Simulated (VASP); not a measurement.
# Single-point calculation of Ge (part 1 of 2)

- system: Ge (Fd-3m, 8 atoms in the cell)
- method: Kohn-Sham DFT of a periodic cell, LDA, VASP PAW LDA potentials, recommended, no spin polarisation (VASP 6.6.1)

The structure derives from an entry of the Crystallography Open Database. It belongs to a series of runs on one base structure; here: grid = ENCUT=280 dk=0.45 cell=2x2x1 ISMEAR=0 SIGMA=0.05 LREAL=Auto EDIFF=1e-06.

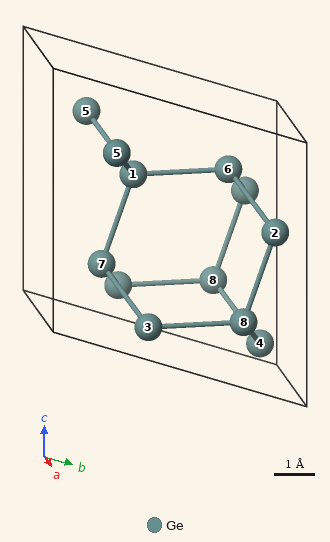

*The input geometry (ball-and-stick view of the reduced cell, seen slightly off an axis; atoms are numbered from 1 in the order of the input). An atom can appear more than once, as a periodic image.*

Near neighbours in the periodic cell (some may lie outside the picture): Ge has 4 Ge at 2.45 Å.

**INCAR**
```
SYSTEM = Ge
PREC = Accurate
ENCUT = 280
EDIFF = 1E-6
ISMEAR = 0
SIGMA = 0.05
LREAL = Auto
LASPH = .True.
NELM = 120
ALGO = Fast
ISIF = 2
LWAVE = .False.
LCHARG = .False.
NBANDS = 64
```

**KPOINTS**
```
Automatic mesh
0
Gamma
  5 5 5
  0 0 0
```

**POSCAR**
```
Ge
1.0
    0.0000000000      5.6578200000      5.6578200000
    5.6578200000      0.0000000000      5.6578200000
    2.8289100000      2.8289100000      0.0000000000
Ge
8
Direct
    0.3750000000      0.3750000000      0.7500000000
    0.3750000000      0.8750000000      0.7500000000
    0.8750000000      0.3750000000      0.7500000000
    0.8750000000      0.8750000000      0.7500000000
    0.2500000000      0.2500000000      0.5000000000
    0.2500000000      0.7500000000      0.5000000000
    0.7500000000      0.2500000000      0.5000000000
    0.7500000000      0.7500000000      0.5000000000
```

Run on 1 thread of Intel Xeon (Sapphire Rapids), 64 GiB of memory available, shared host.

Launched with:
```bash
cat potpaw_LDA.64/Ge_d/POTCAR > POTCAR
mpirun -np 1 vasp_std > vasp.out
```

**OSZICAR**
```
N       E                     dE             d eps       ncg     rms          rms(c)
DAV:   1     0.111076263664E+04    0.11108E+04   -0.39492E+04  4016   0.329E+03
DAV:   2     0.155959791814E+03   -0.95480E+03   -0.93145E+03  3456   0.829E+02
DAV:   3    -0.292875093630E+02   -0.18525E+03   -0.17956E+03  3752   0.211E+02
DAV:   4    -0.417546562629E+02   -0.12467E+02   -0.12338E+02  3920   0.622E+01
DAV:   5    -0.420321467392E+02   -0.27749E+00   -0.27721E+00  3800   0.996E+00    0.663E+00
RMM:   6    -0.415576486609E+02    0.47450E+00   -0.24016E-01  4086   0.289E+00    0.384E+00
RMM:   7    -0.413205459079E+02    0.23710E+00   -0.45888E-01  4322   0.325E+00    0.335E-01
RMM:   8    -0.413250812837E+02   -0.45354E-02   -0.43373E-02  4288   0.113E+00    0.173E-01
RMM:   9    -0.413267580881E+02   -0.16768E-02   -0.14528E-02  5296   0.539E-01    0.111E-01
RMM:  10    -0.413267968176E+02   -0.38730E-04   -0.19818E-03  4340   0.201E-01    0.231E-02
RMM:  11    -0.413268582084E+02   -0.61391E-04   -0.61494E-04  5204   0.849E-02    0.814E-03
RMM:  12    -0.413268666581E+02   -0.84497E-05   -0.83116E-05  4274   0.295E-02    0.360E-03
RMM:  13    -0.413268684738E+02   -0.18157E-05   -0.19959E-05  3094   0.150E-02    0.106E-03
RMM:  14    -0.413268688289E+02   -0.35512E-06   -0.44662E-06  2798   0.106E-02
   1 F= -.41326869E+02 E0= -.41326462E+02  d E =-.812815E-03
```

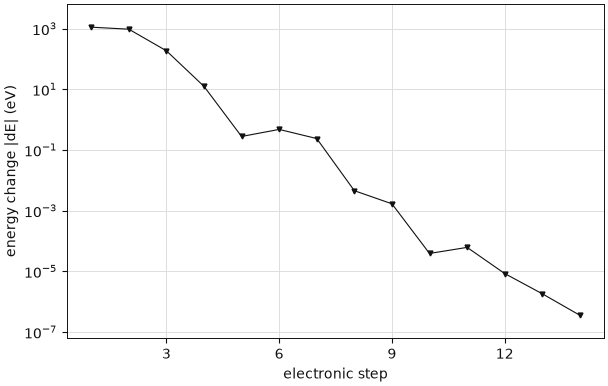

*Convergence of the self-consistent field: energy change |dE| against the electronic step.*

It takes 14 electronic steps.

**Parts of OUTCAR**
```
SYSTEM = Ge
   PREC = Accurate
   ENCUT = 280
   EDIFF = 1E-6
   ISMEAR = 0
   LREAL = Auto
   LASPH = .True.
   NELM = 120
   ISIF = 2

 Found     27 irreducible k-points:

 Following reciprocal coordinates:
            Coordinates               Weight
  0.000000  0.000000  0.000000      1.000000
  0.200000  0.000000  0.000000      4.000000
  0.400000  0.000000  0.000000      4.000000
  0.200000  0.200000  0.000000      2.000000
  0.400000  0.200000  0.000000      4.000000
 -0.400000  0.200000  0.000000      4.000000
   k-points           NKPTS =     27   k-points in BZ     NKDIM =     27   number of bands    NBANDS=     64
   number of dos      NEDOS =    301   number of ions     NIONS =      8
   total plane-waves  NPLWV =  55296
   dimension x,y,z NGX =    48 NGY =   48 NGZ =   24
   dimension x,y,z NGXF=    96 NGYF=   96 NGZF=   48
   ions per type =               8
   NGX,Y,Z   is equivalent  to a cutoff of   9.97,  9.97,  9.97 a.u.
   NGXF,Y,Z  is equivalent  to a cutoff of  19.95, 19.95, 19.95 a.u.
 SYSTEM =  Ge
   PREC   = accura    normal or accurate (medium, high low for compatibility)
   ISTART =      0    job   : 0-new  1-cont  2-samecut
   ICHARG =      2    charge: 1-file 2-atom 10-const
   ISPIN  =      1    spin polarized calculation?
   LNONCOLLINEAR =      F non collinear calculations
   LSORBIT =      F    spin-orbit coupling
   LASPH  =      T    aspherical Exc in radial PAW
   ENCUT  =  280.0 eV  20.58 Ry    4.54 a.u.  10.92 10.92  5.46*2*pi/ulx,y,z
   NELM   =    120;   NELMIN=  2; NELMDL= -5     # of ELM steps
   EDIFF  = 0.1E-05   stopping-criterion for ELM
   LREAL  =      T    real-space projection
   EDIFFG = 0.1E-04   stopping-criterion for IOM
   NSW    =      0    number of steps for IOM
   IBRION =     -1    ionic relax: 0-MD 1-quasi-New 2-CG
   NFREE  =      0    steps in history (QN), initial steepest desc. (CG)
   ISIF   =      2    stress and relaxation
   ISYM   =      2    0-nonsym 1-usesym 2-fastsym
   POTIM  = 0.5000    time-step for ionic-motion
   TEBEG  =    0.0;   TEEND  =   0.0 temperature during run
   PSTRESS=    0.0 pullay stress
   NELECT =     112.0000    total number of electrons
   NUPDOWN=      -1.0000    fix difference up-down
   EMIN   =  10.00;   EMAX   =-10.00  energy-range for DOS
   EFERMI =   0.00;   METHOD = LEGACY
   ISMEAR =     0;   SIGMA  =   0.05  broadening in eV -4-tet -1-fermi 0-gaus
   EFERMI_NEDOS =   21; number of points for ismear=-14 and -15
   IALGO  =     68    algorithm
   IMIX   =      4    mixing-type and parameters
     AMIX     =   0.40;   BMIX     =  1.00
     AMIX_MAG =   1.60;   BMIX_MAG =  1.00
  volume/ion in A,a.u.               =      22.64       152.78
  Fermi-wavevector in a.u.,A,eV,Ry     =   1.394756  2.635708 26.468033  1.945346
  Thomas-Fermi vector in A             =   2.518275
   LORBIT       =      0    0 simple, 1 ext, 2 COOP (PROOUT), +10 PAW based schemes
   GGA     = CA    functional components
   LHFCALC =     F    Hartree Fock is set to
   AEXX    =    0.0000 exact exchange contribution
   IVDW    =     0    specifies the selected vdW correction
   LEPSILON=     F    determine dielectric tensor
   LRPA    =     F    only Hartree local field effects (RPA)
 non-spin polarized calculation
 RMM-DIIS sequential band-by-band and
 Gauss-broadening in eV      SIGMA  =   0.05
  energy-cutoff  :      280.00
  volume of cell :      181.11
 maximum number of plane-waves:      1951
 NGX is ok and might be reduce to    48
   NGX = 21   NGY = 21   NGZ = 11

 number of electron     111.9999687 magnetization

 Free energy of the ion-electron system (eV)
  ---------------------------------------------------
  ext. energy  EPLUGINS =         0.00000000
  ---------------------------------------------------
  free energy    TOTEN  =       -41.32686883 eV

  energy without entropy =      -41.32605601  energy(sigma->0) =      -41.32646242

 E-fermi :   4.7341     XC(G=0): -10.2861     alpha+bet :-10.3261

 val. band max:        4.7261659674   @ k =   0.0000   0.0000   0.0000
 cond. band min:       4.7844555048   @ k =   0.0000   0.0000   0.0000
 fundamental gap:      0.0582895374
 Fermi energy:         4.7341062326

 k-point     1 :       0.0000    0.0000    0.0000
  band No.  band energies     occupation
      1     -20.2933      2.00000
      2     -20.2894      2.00000
      3     -20.2820      2.00000
      4     -20.2820      2.00000
      5     -20.2802      2.00000
      6     -20.2802      2.00000
      7     -20.2683      2.00000
      8     -20.2645      2.00000
      9     -20.2642      2.00000
     10     -20.2437      2.00000
     11     -20.2437      2.00000
     12     -20.2300      2.00000
     13     -20.2267      2.00000
     14     -20.2118      2.00000
     15     -20.2078      2.00000
     16     -20.1842      2.00000
     17     -20.1842      2.00000
     18     -20.1819      2.00000
     19     -20.1819      2.00000
     20     -20.1078      2.00000
     21     -20.1078      2.00000
     22     -20.0552      2.00000
     23     -20.0510      2.00000
     24     -20.0499      2.00000
     25     -20.0499      2.00000
     26     -20.0471      2.00000
     27     -20.0471      2.00000
     28     -20.0364      2.00000
     29     -20.0364      2.00000
     30     -20.0219      2.00000
     31     -20.0181      2.00000
     32     -20.0177      2.00000
     33     -20.0074      2.00000
     34     -20.0041      2.00000
     35     -19.9748      2.00000
     36     -19.9748      2.00000
     37     -19.9728      2.00000
     38     -19.9728      2.00000
     39     -19.9627      2.00000
     40     -19.9589      2.00000
     41      -8.0799      2.00000
     42      -5.9936      2.00000
     43      -5.9936      2.00000
     44      -4.2019      2.00000
     45      -4.2006      2.00000
     46      -2.9119      2.00000
     47      -2.9119      2.00000
     48       1.6484      2.00000
     49       1.6516      2.00000
     50       3.3187      2.00000
     51       3.3187      2.00000
     52       3.3223      2.00000
     53       3.3223      2.00000
     54       4.5760      1.99999
     55       4.7225      1.25648
     56       4.7226      1.25599
     57       4.7262      1.17770
     58       4.7845      0.15442
     59       4.7845      0.15442
     60       5.3853      0.00000
     61       5.3871      0.00000
     62       7.2479      0.00000
     63       7.2484      0.00000
     64       7.2520      0.00000

 k-point     2 :       0.2000    0.0000    0.0000
  band No.  band energies     occupation
      1     -20.2982      2.00000
      2     -20.2935      2.00000
      3     -20.2891      2.00000
      4     -20.2835      2.00000
      5     -20.2823      2.00000
      6     -20.2805      2.00000
      7     -20.2677      2.00000
      8     -20.2658      2.00000
      9     -20.2607      2.00000
     10     -20.2448      2.00000
     11     -20.2329      2.00000
     12     -20.2196      2.00000
     13     -20.2179      2.00000
     14     -20.2149      2.00000
     15     -20.1837      2.00000
     16     -20.1829      2.00000
     17     -20.1813      2.00000
     18     -20.1746      2.00000
     19     -20.1741      2.00000
     20     -20.1256      2.00000
     21     -20.0902      2.00000
     22     -20.0792      2.00000
     23     -20.0648      2.00000
     24     -20.0525      2.00000
     25     -20.0497      2.00000
     26     -20.0470      2.00000
     27     -20.0401      2.00000
     28     -20.0395      2.00000
     29     -20.0365      2.00000
     30     -20.0237      2.00000
     31     -20.0216      2.00000
     32     -20.0188      2.00000
     33     -19.9956      2.00000
     34     -19.9932      2.00000
     35     -19.9751      2.00000
     36     -19.9731      2.00000
     37     -19.9706      2.00000
     38     -19.9660      2.00000
     39     -19.9600      2.00000
     40     -19.9589      2.00000
     41      -7.9580      2.00000
     42      -6.3686      2.00000
     43      -5.9325      2.00000
     44      -4.8712      2.00000
     45      -3.4534      2.00000
     46      -2.8237      2.00000
     47      -2.2884      2.00000
     48       1.2839      2.00000
     49       1.7659      2.00000
     50       2.3540      2.00000
     51       2.7955      2.00000
     52       3.0848      2.00000
     53       3.4050      2.00000
     54       3.4086      2.00000
     55       4.4917      2.00000
     56       4.4953      2.00000
     57       4.8681      0.00015
     58       5.4659      0.00000
     59       5.6379      0.00000
     60       5.7703      0.00000
     61       6.2157      0.00000
     62       7.5566      0.00000
     63       7.5599      0.00000
     64       7.8321      0.00000
```
